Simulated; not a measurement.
# KI seen along its three axes

KI in the hexagonal space group P6₃/mmc, with a = 4.703 Å and c = 8.302 Å. Cell and atoms were relaxed with LDA.

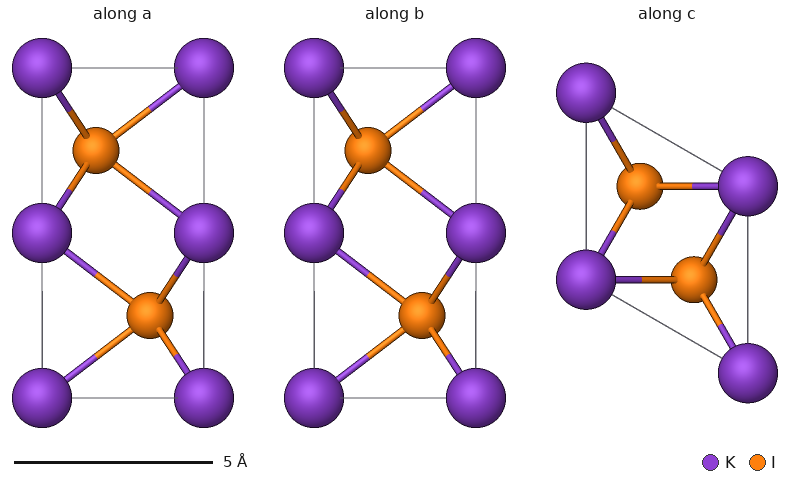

Down c the outline of the cell is a rhombus with angles of 60° and 120°, 4.70 Å on a side. The other two views show the cell's height c = 8.30 Å.

Atoms that lie behind one another merge in such a view: the 14 balls drawn show at 8 places down a, 8 places down b and 6 places down c.

This is not the usual form of KI, which has the space group Fm3̄m.

Run time: 9.9 s on 2 threads of Arm Neoverse V2, shared host (cell relaxation, LDA, KI, 4 atoms, k-mesh 6×6×4, cutoff 420 eV).
